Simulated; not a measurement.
**Zr_Mg in MgO (Fm-3m), charge −1**

Aim: the structure, spin and electronic states of Zr_Mg in MgO (Fm-3m) with charge −1. The model is a cell of 54 host atoms with 1 Mg taken out and 1 Zr put in.

Program: an electronic-structure code. Level of theory: plane-wave PAW DFT, r2SCAN; relaxation and single points of a defect supercell at fixed charge in a uniform background. Results are calculated unless marked as measured.

### Step 1. The starting structure

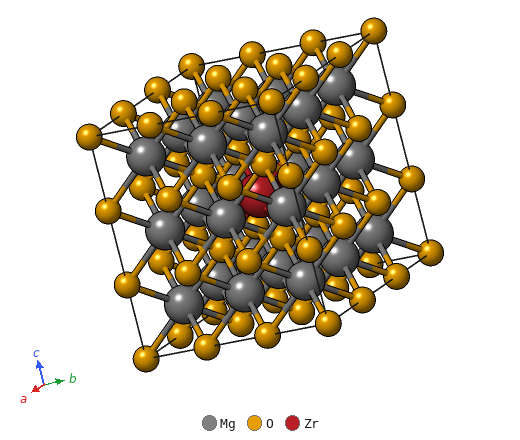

The cell as given, slightly off an axis (magnesium grey, oxygen orange, zirconium red). Bonds to atoms that aren't drawn are left out. Some periodic images of atoms are drawn too.

The cell holds 54 atoms: 26 Mg, 27 O and 1 Zr. Its edges and angles: a = 8.925 Å, b = 8.925 Å, c = 8.925 Å, α = 60.0°, β = 60.0°, γ = 60.0°. It derives from MgO (space group Fm-3m). Nearest the centre at fractional (0.667, 0.667, 0.333): Zr51 at 0.00 Å, O28 at 2.10 Å, O44 at 2.10 Å, O32 at 2.10 Å, O34 at 2.10 Å, O46 at 2.10 Å, O50 at 2.10 Å, Mg9 at 2.98 Å. The cell carries charge −1.

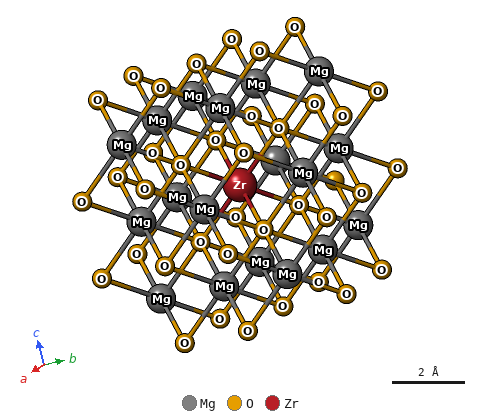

The atoms within 5 Å of the centre.

Structure file:

```xyz
54
Lattice="0.0000 6.3112 6.3112 6.3112 0.0000 6.3112 6.3112 6.3112 0.0000" Properties=species:S:1:pos:R:3 pbc="T T T"
Mg    0.0000    0.0000    0.0000
O     2.1037    2.1037    2.1037
Mg    2.1037    2.1037    0.0000
O     4.2075    4.2075    2.1037
Mg    4.2075    4.2075    0.0000
O     6.3112    6.3112    2.1037
Mg    2.1037    0.0000    2.1037
O     4.2075    2.1037    4.2075
Mg    4.2075    2.1037    2.1037
O     6.3112    4.2075    4.2075
Mg    6.3112    4.2075    2.1037
O     8.4150    6.3112    4.2075
Mg    4.2075    0.0000    4.2075
O     6.3112    2.1037    6.3112
Mg    6.3112    2.1037    4.2075
O     8.4150    4.2075    6.3112
Mg    8.4150    4.2075    4.2075
O    10.5187    6.3112    6.3112
Mg    0.0000    2.1037    2.1037
O     2.1037    4.2075    4.2075
Mg    2.1037    4.2075    2.1037
O     4.2075    6.3112    4.2075
Mg    4.2075    6.3112    2.1037
O     6.3112    8.4150    4.2075
Mg    2.1037    2.1037    4.2075
O     4.2075    4.2075    6.3112
Mg    4.2075    4.2075    4.2075
O     6.3112    6.3112    6.3112
Mg    6.3112    6.3112    4.2075
O     8.4150    8.4150    6.3112
Mg    4.2075    2.1037    6.3112
O     6.3112    4.2075    8.4150
Mg    6.3112    4.2075    6.3112
O     8.4150    6.3112    8.4150
Mg    8.4150    6.3112    6.3112
O    10.5187    8.4150    8.4150
Mg    0.0000    4.2075    4.2075
O     2.1037    6.3112    6.3112
Mg    2.1037    6.3112    4.2075
O     4.2075    8.4150    6.3112
Mg    4.2075    8.4150    4.2075
O     6.3112   10.5187    6.3112
Mg    2.1037    4.2075    6.3112
O     4.2075    6.3112    8.4150
Mg    4.2075    6.3112    6.3112
O     6.3112    8.4150    8.4150
Mg    6.3112    8.4150    6.3112
O     8.4150   10.5187    8.4150
Mg    4.2075    4.2075    8.4150
O     6.3112    6.3112   10.5187
Zr    6.3112    6.3112    8.4150
O     8.4150    8.4150   10.5187
Mg    8.4150    8.4150    8.4150
O    10.5187   10.5187   10.5187
```

The host's dielectric constants go in as inputs: 3.24 for the electrons alone, 10.37 with the ions, from a response run on this crystal (DFPT, PBEsol) at that run's own cell.

The cell's shortest repeat is 8.9 Å.

The run is spin-polarised, with the moment locked to 1 μB.

### Step 2. Geometry, r2SCAN

Random displacements of about 0.05 Å break the site symmetry at the start, so that the relaxation can reach a distorted minimum if there is one. Forces are taken at one point at (¼, ¼, ¼). The cell holds 1 electron more than the neutral one, with a uniform background that keeps it neutral on the whole. The electron count is odd, so at least one spin is unpaired; this run locks the moment at 1 μB.

qm1_M1.relax/input.yaml

```yaml
crystal:
  lattice:
    - [0.0, 2.10374764, 2.10374764]
    - [2.10374764, 0.0, 2.10374764]
    - [2.10374764, 2.10374764, 0.0]
  atoms:
    - { symbol: Mg, position: [0.0, 0.0, 0.0] }
    - { symbol: O, position: [0.5, 0.5, 0.5] }
  supercell: [3, 3, 3]
  defects: [{ substitution: { at: 50, symbol: Zr } }]
total_charge: -1
basis:
  ecutwfc: 500
  xc_grid: 2
hamiltonian:
  xc: r2scan
  pseudopotentials: { kind: paw, paw: { folder: soft_1 } }
kpoints:
  mp_grid: { grid: [1, 1, 1], shift: [0.25, 0.25, 0.25] }
magnetization:
  spin_polarized: true
  initial_magnetization: 1
  spin_locking: { lock_magnetization: hard }
scf:
  occupations: { method: fixed }
  max_iter: 100
output:
  forces: true
  charged_corrections: { epsilon: 3.24, static_epsilon: 10.37 }
relax:
  f_tol: 0.02
  max_steps: 80
  random_displacement: { amplitude: 0.05, seed: 5551 }
checkpoint:
  write: "../qm1_M1.relax.run"
  compress: false
  write_wavefunctions: true
  write_every: 100000
```

Started as:

```console
dft run input.yaml --threads 4 --pin off --max-ram 7536MiB --backend cpu --events-out ev --progress --plain --runs-dir out
```

Numbers of over 12 decimals in the logs are rounded to 6 here.

The program printed:

```text
[... repeated set-up lines and file paths are left out, and long positions are rounded to six places ...]
Warning: This run holds its total moment fixed (magnetization.spin_locking.lock_magnetization: hard) and mixes its density by anderson or broyden (scf.mixing.algorithm, typed or taken by auto). [...]
Engine: dft, aarch64-unknown-linux-gnu
Pseudopotentials: kind: paw
Pseudopotential: Mg, paw, valence charge 10, recommended cutoff 500 eV (meta_gga), soft_1/Mg.paw
Pseudopotential: O, paw, valence charge 6, recommended cutoff 500 eV (meta_gga), soft_1/O.paw
Pseudopotential: Zr, paw, valence charge 12, recommended cutoff 500 eV (meta_gga), soft_1/Zr.paw
Functional definition: r2SCAN
  parameter k0 = 0.174
  parameter k1 = 0.065
  parameter a1 = 4.9479
  exchange = r2scan_x(k0 = k0, k1 = k1, a1 = a1)
  correlation = r2scan_c
Crystal: 54 atoms, lattice volume = 502.776 Å³
Basis set: ecut = 500 eV, 12675 PW (Γ), exchange–correlation on 144×144×144 points (8 copies of the dense FFT grid, shifted against one another)
Bands: 272, of which v1, the nominal top of the filled ones, is band 218 counted from 1 (217 counted from 0)
Symmetry: 1 space group operations
k-points: 1
Non-local potential: Mg, projectors of the file, l = 0: 3, l = 1: 2, l = 2: 1
Non-local potential: O, projectors of the file, l = 0: 2, l = 1: 2, l = 2: 1
Non-local potential: Zr, projectors of the file, l = 0: 3, l = 1: 2, l = 2: 2, l = 3: 1
PAW form: soft (Blöchl's): semilocal exchange-correlation on the pseudo side does not see the compensation charge
PAW frozen core: Mg, regenerated for the run's functional (the file was generated under x = pbe(κ = 0.804, μ = 0.219515), c = pbe(β = 0.066725))
PAW frozen core: O, regenerated for the run's functional (the file was generated under x = pbe(κ = 0.804, μ = 0.219515), c = pbe(β = 0.066725))
PAW frozen core: Zr, regenerated for the run's functional (the file was generated under x = pbe(κ = 0.804, μ = 0.219515), c = pbe(β = 0.066725))
PAW one-centre angular grid: Mg, 302 points (default); XC on 224 Gauss nodes
PAW one-centre angular grid: O, 302 points (default); XC on 160 Gauss nodes
PAW one-centre angular grid: Zr, 590 points (default); XC on 160 Gauss nodes
Initial density: superposition of atomic densities (chi_scale 0.1, normalization cell, long waves kept (reshape's long-wave potential 0.09 eV rms))
Starting moments: Σ|m| = 1 μB on 54 of 54 sites
Initial wavefunctions: pseudopotential atomic-orbital guess
Functional: x = r2scan, c = r2scan; τ floored in thin density (d = 2e-4 eV/Å³)
SCF iter   1: F=—  HF=-69692.950171 eV  |F-HF|=—  |Δ(HF+E_count)|=         —  Δρ=4.14e-2 (↑4.14e-2 ↓4.04e-2)  dr2=3.33e1  dr2_τ=6.80e-1  dr2_m=2.46e-1  M=1.000 μB ∫|m|=1.062 μB  β_m=1.20  ethr=3.10e-3  ⟨swp⟩=5.0  Hψ=1556  notcnv=0  defer=104
preconditioner: auto → Resta (q_TF=auto, 2.663 Å⁻¹)  ε∞=3.2  [insulator: Δε(μ)=0.051 eV  Ē_g=16.657 eV  n_scr=168 (ndim 8)  ℏωp=24.5 eV  f_vac=0.000  ε∞_Penn≈3.2]
spin=Collinear: Resta preconditioning applied to the charge; magnetization (m = ρ↑ − ρ↓) channel mixes plain (no charge-response kernel on spin).
SCF iter   2: F=—  HF=-69696.752574 eV  |F-HF|=—  |Δ(HF+E_count)|=    3.80e0  Δρ=2.58e-2 (↑2.58e-2 ↓2.53e-2)  dr2=7.80e0  dr2_τ=2.09e-1  dr2_m=7.66e-3  M=1.000 μB ∫|m|=1.174 μB  β_m=1.20  ethr=3.10e-3  ⟨swp⟩=4.0  Hψ=979  notcnv=0  defer=105  κ⁻¹=1.0e0(r=1)
SCF iter   3: F=—  HF=-69698.875228 eV  |F-HF|=—  |Δ(HF+E_count)|=    2.12e0  Δρ=2.05e-2 (↑2.05e-2 ↓1.86e-2)  dr2=5.05e0  dr2_τ=7.79e-2  dr2_m=1.38e-1  M=1.000 μB ∫|m|=2.291 μB  β_m=1.20  ethr=1.79e-3  ⟨swp⟩=2.0  Hψ=586  notcnv=0  defer=105  κ⁻¹=4.4e-2(r=2)
SCF iter   4: F=—  HF=-69701.039823 eV  |F-HF|=—  |Δ(HF+E_count)|=    2.16e0  Δρ=1.04e-2 (↑6.56e-3 ↓1.04e-2)  dr2=6.96e-1  dr2_τ=2.49e-2  dr2_m=1.68e-1  M=1.000 μB ∫|m|=2.748 μB  β_m=1.20  ethr=1.16e-3  ⟨swp⟩=3.5  Hψ=1132  notcnv=0  defer=105  κ⁻¹=2.2e-2(r=3)
SCF iter   5: F=—  HF=-69701.660285 eV  |F-HF|=—  |Δ(HF+E_count)|=   6.20e-1  Δρ=5.27e-3 (↑3.98e-3 ↓5.27e-3)  dr2=2.10e-1  dr2_τ=5.88e-3  dr2_m=1.71e-2  M=1.000 μB ∫|m|=2.558 μB  β_m=1.20  ethr=1.60e-4  ⟨swp⟩=3.5  Hψ=908  notcnv=0  defer=105  κ⁻¹=3.1e-3(r=4)
SCF iter   6: F=—  HF=-69701.823950 eV  |F-HF|=—  |Δ(HF+E_count)|=   1.64e-1  Δρ=6.80e-3 (↑6.80e-3 ↓2.22e-3)  dr2=7.12e-1  dr2_τ=7.60e-3  dr2_m=4.03e-2  M=1.000 μB ∫|m|=1.715 μB  β_m=1.20  ethr=4.83e-5  ⟨swp⟩=4.5  Hψ=909  notcnv=0  defer=105  κ⁻¹=1.9e-3(r=5)
SCF iter   7: F=—  HF=-69701.827372 eV  |F-HF|=—  |Δ(HF+E_count)|=   3.42e-3  Δρ=6.72e-3 (↑6.72e-3 ↓2.22e-3)  dr2=7.28e-1  dr2_τ=7.24e-3  dr2_m=3.58e-2  M=1.000 μB ∫|m|=1.673 μB  β_m=1.20  ethr=4.83e-5  ⟨swp⟩=2.5  Hψ=452  notcnv=0  defer=105  κ⁻¹=5.0e-5(r=6)
SCF iter   8: F=—  HF=-69701.830017 eV  |F-HF|=—  |Δ(HF+E_count)|=   2.65e-3  Δρ=6.85e-3 (↑6.85e-3 ↓2.23e-3)  dr2=7.68e-1  dr2_τ=7.70e-3  dr2_m=3.76e-2  M=1.000 μB ∫|m|=1.660 μB  β_m=1.20  ethr=4.83e-5  ⟨swp⟩=1.0  Hψ=446  notcnv=0  defer=101  κ⁻¹=7.0e-6(r=7)
SCF iter   9: F=—  HF=-69701.820980 eV  |F-HF|=—  |Δ(HF+E_count)|=   9.04e-3  Δρ=6.16e-3 (↑6.16e-3 ↓2.20e-3)  dr2=6.37e-1  dr2_τ=6.18e-3  dr2_m=2.85e-2  M=1.000 μB ∫|m|=1.686 μB  β_m=1.20  ethr=4.83e-5  ⟨swp⟩=2.5  Hψ=563  notcnv=0  defer=101  κ⁻¹=6.0e-6(r=8)
SCF iter  10: F=—  HF=-69701.798569 eV  |F-HF|=—  |Δ(HF+E_count)|=   2.24e-2  Δρ=4.44e-3 (↑4.44e-3 ↓1.48e-3)  dr2=1.72e-1  dr2_τ=3.91e-3  dr2_m=2.65e-2  M=1.000 μB ∫|m|=2.351 μB  β_m=1.20  ethr=4.83e-5  ⟨swp⟩=4.5  Hψ=843  notcnv=0  defer=105  κ⁻¹=2.6e-5(r=8)
SCF iter  11: F=—  HF=-69701.834633 eV  |F-HF|=—  |Δ(HF+E_count)|=   3.61e-2  Δρ=4.32e-3 (↑4.32e-3 ↓7.87e-4)  dr2=2.34e-1  dr2_τ=3.28e-3  dr2_m=2.02e-2  M=1.000 μB ∫|m|=2.448 μB  β_m=1.20  ethr=3.96e-5  ⟨swp⟩=2.5  Hψ=970  notcnv=0  defer=105  κ⁻¹=3.3e-5(r=8)
SCF iter  12: F=—  HF=-69701.825709 eV  |F-HF|=—  |Δ(HF+E_count)|=   8.92e-3  Δρ=2.94e-3 (↑2.94e-3 ↓6.68e-4)  dr2=1.08e-1  dr2_τ=1.41e-3  dr2_m=9.30e-3  M=1.000 μB ∫|m|=2.410 μB  β_m=1.20  ethr=3.96e-5  ⟨swp⟩=3.5  Hψ=758  notcnv=0  defer=105  κ⁻¹=4.4e-5(r=8)
SCF iter  13: F=—  HF=-69701.821348 eV  |F-HF|=—  |Δ(HF+E_count)|=   4.36e-3  Δρ=1.12e-3 (↑1.12e-3 ↓5.92e-4)  dr2=1.43e-2  dr2_τ=1.62e-4  dr2_m=1.21e-3  M=1.000 μB ∫|m|=2.331 μB  β_m=1.20  ethr=2.49e-5  ⟨swp⟩=3.5  Hψ=837  notcnv=0  defer=105  κ⁻¹=4.3e-5(r=8)
SCF iter  14: F=—  HF=-69701.823085 eV  |F-HF|=—  |Δ(HF+E_count)|=   1.74e-3  Δρ=5.61e-4 (↑5.61e-4 ↓2.69e-4)  dr2=2.74e-3  dr2_τ=4.38e-5  dr2_m=3.72e-4  M=1.000 μB ∫|m|=2.311 μB  β_m=1.20  ethr=3.30e-6  ⟨swp⟩=2.5  Hψ=901  notcnv=0  defer=105  κ⁻¹=1.7e-3(r=7)
[...]
SCF iter   5: F=—  HF=-69704.066347 eV  |F-HF|=—  |Δ(HF+E_count)|=   1.80e-5  Δρ=2.19e-5 (↑1.65e-5 ↓2.19e-5)  dr2=3.55e-6  dr2_τ=8.54e-8  dr2_m=3.58e-7  M=1.000 μB ∫|m|=2.681 μB  β_m=1.20  ethr=1.74e-8  ⟨swp⟩=3.0  Hψ=942  notcnv=0  defer=104  κ⁻¹=1.8e-5(r=4)
SCF iter   6: F=—  HF=-69704.066350 eV  |F-HF|=—  |Δ(HF+E_count)|=   3.04e-6  Δρ=1.01e-5 (↑1.01e-5 ↓9.94e-6)  dr2=1.02e-6  dr2_τ=2.07e-8  dr2_m=3.86e-8  M=1.000 μB ∫|m|=2.681 μB  β_m=1.20  ethr=8.16e-10  ⟨swp⟩=2.0  Hψ=826  notcnv=0  defer=104  κ⁻¹=1.8e-5(r=5)
SCF iter   7: F=—  HF=-69704.066350 eV  |F-HF|=—  |Δ(HF+E_count)|=   3.77e-7  Δρ=5.69e-6 (↑5.30e-6 ↓5.69e-6)  dr2=2.89e-7  dr2_τ=6.61e-9  dr2_m=9.24e-9  M=1.000 μB ∫|m|=2.681 μB  β_m=1.20  ethr=2.35e-10  ⟨swp⟩=2.0  Hψ=826  notcnv=0  defer=104  κ⁻¹=1.2e-5(r=6)
SCF iter   8: F=—  HF=-69704.066350 eV  |F-HF|=—  |Δ(HF+E_count)|=   1.05e-7  Δρ=2.40e-6 (↑2.14e-6 ↓2.40e-6)  dr2=5.62e-8  dr2_τ=1.18e-9  dr2_m=3.73e-9  M=1.000 μB ∫|m|=2.681 μB  β_m=1.20  ethr=2.30e-11  ⟨swp⟩=2.0  Hψ=1626  notcnv=0  κ⁻¹=1.2e-5(r=7)
SCF iter   9: F=—  HF=-69704.066351 eV  |F-HF|=—  |Δ(HF+E_count)|=   6.48e-8  Δρ=1.81e-6 (↑1.81e-6 ↓8.32e-7)  dr2=1.88e-8  dr2_τ=5.18e-10  dr2_m=4.47e-9  M=1.000 μB ∫|m|=2.681 μB  β_m=1.20  ethr=1.29e-11  ⟨swp⟩=3.5  Hψ=1483  notcnv=0  κ⁻¹=1.1e-5(r=8)
SCF iter  10: F=—  HF=-69704.066351 eV  |F-HF|=—  |Δ(HF+E_count)|=   4.02e-8  Δρ=1.35e-6 (↑1.35e-6 ↓5.84e-7)  dr2=9.68e-9  dr2_τ=2.91e-10  dr2_m=2.44e-9  M=1.000 μB ∫|m|=2.681 μB  β_m=1.20  ethr=4.32e-12  ⟨swp⟩=4.0  Hψ=1486  notcnv=0  κ⁻¹=1.3e-5(r=8)
SCF iter  11: F=-69704.066351 eV  HF=-69704.066351 eV  |F-HF|=1.14e-9  |Δ(HF+E_count)|=   3.42e-8  Δρ=5.71e-7 (↑5.71e-7 ↓2.84e-7)  dr2=1.86e-9  dr2_τ=4.38e-11  dr2_m=3.40e-10  M=1.000 μB ∫|m|=2.681 μB  ethr=2.23e-12  ⟨swp⟩=4.0  Hψ=1486  notcnv=0
SCF 17 converged in 11 iterations: F = -69704.066351 eV  dr2 = 1.86e-9
relax step  17: F+E_penalty+E_count = -69704.06635063 eV  Δ(F+E_penalty+E_count) = -7.114e-5 eV  max|allowed force component| = 3.987e-3 eV/Å  Δτ_max = 0.0024 Å  (11 SCF iters, accepted)
NSCF: frozen V_eff on 1 k-points
the band table was solved once a step of the walk had ended and its energy, with any forces and stress, was formed, with the checks that follow a solve (2295 applications of the Hamiltonian). They found nothing against the state; [...]
iter 1 solved again at ethr=1.00e-12 eV; its pass at ethr=3.10e-3 eV (dr2=1.88e-9 eV) is discarded
SCF iter   1: F=—  HF=-69704.066351 eV  |F-HF|=—  |Δ(HF+E_count)|=         —  Δρ=5.71e-7 (↑5.71e-7 ↓2.84e-7)  dr2=1.86e-9  dr2_τ=4.38e-11  dr2_m=3.40e-10  M=1.000 μB ∫|m|=2.681 μB  β_m=1.20  ethr=1.00e-12  ⟨swp⟩=2.5  Hψ=1942  notcnv=0
SCF iter   2: F=-69704.066351 eV  HF=-69704.066351 eV  |F-HF|=5.97e-10  |Δ(HF+E_count)|=   1.96e-9  Δρ=6.88e-7 (↑6.88e-7 ↓2.69e-7)  dr2=3.06e-9  dr2_τ=3.25e-11  dr2_m=2.73e-10  M=1.000 μB ∫|m|=2.681 μB  ethr=1.00e-12  ⟨swp⟩=3.0  Hψ=1071  notcnv=0
SCF 18 converged in 2 iterations: F = -69704.066351 eV  dr2 = 3.06e-9
NSCF: frozen V_eff on 1 k-points
the band table was solved once a step of the walk had ended and its energy, with any forces and stress, was formed, with the checks that follow a solve (1587 applications of the Hamiltonian). They found nothing against the state; [...]
SCF converged after 2 iterations
Stability not checked: this state was not tested for a lower state beside it, because the mixer in use, unlike msr1, does not test its closes by its own steps (another_mixer; see scf.mixing.algorithm and scf.lower_state_search)
Magnetization: 1.0000 μB (218.0000 up, 217.0000 down)
Absolute magnetization: 2.7025 μB (∫|ρ↑−ρ↓|, with the PAW one-centre terms)
Spin contamination: 0.9938 ħ² per cell (⟨S²⟩ above its minimum at these occupations)
Per-site moments (μB) at R_I (Å): [(-0.00337591, 0.813592), (-0.00974877, 0.856045), (-0.00594212, 0.865497), [... 51 left out ...]
Free energy (F): -69704.066351 eV
Harris-Foulkes:  -69704.066351 eV  (|F-HF|=5.97e-10)
Internal energy: -69704.066351 eV  (E = F + TS)
E sigma→0 (E₀):  -69704.066351 eV
Fermi energy:    14.098614 (↑ 13.230445, ↓ 14.182488) eV
--- Per-component energies (eV) ---
  E_band       = -8079.385507
  E_kinetic    = 6888.287379
  E_local      = -44610.837739  (includes V_loc(G=0)·N_el)
  E_nonlocal   = 6547.380999
  E_hartree    = 14844.592800
  E_xc         = -2804.482639
  E_vxc        = -4027.203965  (∫ρ·V_xc dr)
  E_paw        = -15347.008369  (= ΣΔE_a)
  E_vpaw       = -2821.774953  (= ΣTr[D̂ρ^β])
  E_aug_tail   = 0.007341  (compensation charges beyond the density's cutoff)
  E_vtau       = 255.569756  (kinetic-family band-sum trace: ∫τ·v_τ [+ j·A + Jᵃ·Aᵃ] dr)
  E_ewald      = -35220.297562
  E_core_change = -1.708562  (= ΣΔE_core)
  E_smearing   = -0.000000  (= −TS)
  E_closure    = -0.000000  (closes the sum)
  E_deformation_potential = -18.879985  (in the stress; not in F)
  Σ components = -69704.066351   (vs F -69704.066351, Δ=0.00e0)
--- Forces (eV/Å), atoms counted from 1 ---
  atom   1  Mg     0.00007544     0.00061675    -0.00208168
  atom   2  O      0.00134725     0.00010247    -0.00128761
  [... 25 atoms left out ...]
  atom  28  O     -0.00182868     0.00303510     0.00378949
  [... 3 atoms left out ...]
  atom  32  O      0.00146450     0.00052295     0.00335778
  [... 1 atom left out ...]
  atom  34  O     -0.00207791    -0.00251995     0.00216828
  atom  35  Mg    -0.00136233    -0.00081853     0.00046187
  [... 8 atoms left out ...]
  atom  44  O      0.00192968     0.00104127    -0.00328297
  [... 1 atom left out ...]
  atom  46  O     -0.00192419    -0.00110332    -0.00368777
  atom  47  Mg     0.00083039     0.00042319    -0.00027781
  [... 2 atoms left out ...]
  atom  50  O      0.00223164    -0.00375516    -0.00295372
  atom  51  Zr     0.00112369     0.00080948     0.00007876
  [... 1 atom left out ...]
  atom  53  Mg    -0.00010844     0.00049860     0.00036641
  [... 1 atom left out ...]
  max |Σ_I F_I| component: 1.10e-2 eV/Å
--- Charged-cell corrections in eV (Makov–Payne, q = -1.000 e, ε = 10.370) ---
  F (periodic)     = -69704.066351  (uncorrected; the corrections below are reported, never added to it)
  E_corr1          = +0.252188  (monopole, q²α_M/2εL)
  F Makov-Payne    = -69703.814163  (F + E_corr1; no measured alignment; for a localised charge, not one spread in a band: unchecked)
  no potential alignment in this run, which stands beside a crystal: run the host's input off dft write-host-input, and read the two finished runs by dft place-levels (neither reads a slab, a wire or a sheet, whose cell leaves a vacuum)
--- Band table (eV) ---
  k-point 0 ↑: bands = ["-66.9571", "-66.9551", "-66.9341", "-66.9320", [... 264 left out ...] "21.6693", "21.6898", "21.7695", "21.8423"]
  k-point 0 ↓: bands = ["-66.9622", "-66.9602", "-66.9391", "-66.9371", [... 264 left out ...] "21.6456", "21.6546", "21.7402", "21.8037"]
--- Relaxed structure (17 steps of the walk, 13 accepted, 0 SCFs on fresh bases) ---
  F+E_penalty+E_count = -69704.06635063 eV   max|allowed force component| = 3.987e-3 eV/Å
  atoms:
    - { symbol: Mg, position: [0.002291, 0.002538, -0.002784] }
    - { symbol: O, position: [0.166289, 0.166705, 0.166693] }
    [... 25 atoms left out ...]
    - { symbol: O, position: [0.485131, 0.488498, 0.516458] }
    [... 3 atoms left out ...]
    - { symbol: O, position: [0.492158, 0.842690, 0.158204] }
    [... 1 atom left out ...]
    - { symbol: O, position: [0.488592, 0.839525, 0.510359] }
    - { symbol: Mg, position: [0.329379, 0.665506, 0.670242] }
    [... 8 atoms left out ...]
    - { symbol: O, position: [0.843938, 0.493946, 0.156541] }
    [... 1 atom left out ...]
    - { symbol: O, position: [0.840321, 0.490805, 0.508713] }
    - { symbol: Mg, position: [0.664967, 0.330624, 0.669382] }
    [... 2 atoms left out ...]
    - { symbol: O, position: [0.847363, 0.844988, 0.150448] }
    - { symbol: Zr, position: [0.666256, 0.666737, 0.333432] }
    [... 1 atom left out ...]
    - { symbol: Mg, position: [0.666238, 0.666860, 0.671144] }
    [... 1 atom left out ...]
```

It took 11 min on 4 threads of Arm Neoverse V1, shared host; peak memory 2.5 GiB.

[end of part 1 of 2]

[Logs are printed without paths, hosts, clocks, repeated set-up lines and the standing remarks that a program may print on its own settings, such as how far it seeks lower states.]

[Hosts, paths, dates, database ids (printed as entryN), source tags and the programs' standing remarks are cut or masked in the printed files.]

[A defect's name tells the site on which it was built; relaxed atoms can leave that site.]

[For some hosts the program warned that the k-mesh of the response run may be too coarse for force constants and the static dielectric constant; such warnings are not shown here.]
